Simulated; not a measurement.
# Dielectric function of ZrO₂

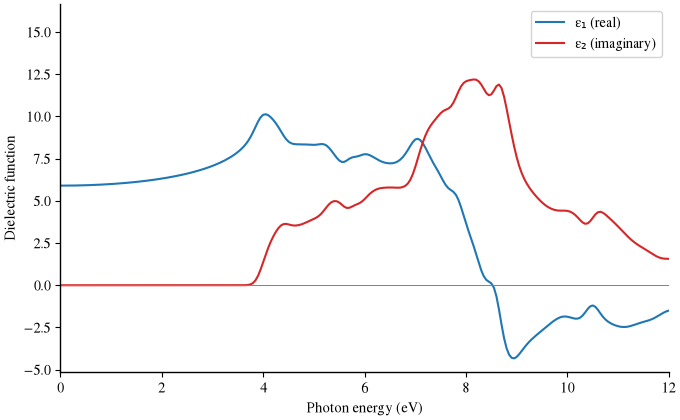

ZrO₂, cubic, space group Fm3̄m (No. 225); a = 5.070 Å. The run used PBE, for independent particles, on a mesh of 16 × 16 × 16 k-points, with Gaussian lines of 0.25 eV full width.

The curve of ε₁ starts from ε∞ = 5.90, which gives a refractive index of 2.43 for light well below the gap. ε₂ is largest at 8.2 eV, where it reaches 12.2. ε₁ turns negative at 8.5 eV. The smallest vertical gap on the mesh is 3.84 eV.

Excitons are missing, so measured absorption is stronger near its onset. Local fields are left out too. The smallest gap of all, 3.39 eV on the mesh, is indirect; the weak absorption that sets in there needs phonons and is missing here. PBE as a rule gives too small gaps, so direct absorption probably starts at a higher energy in the real crystal. As a pure bulk crystal this form is stable only at raised temperature.

Unless a measurement is named, the values are calculated.

Cost of the run (SCF and optical response, PBE, ZrO2, 3 atoms, k-mesh 8×8×8, cutoff 420 eV, dense mesh 16×16×16): 11 s of wall time on 4 threads of Arm Neoverse V1, shared host.
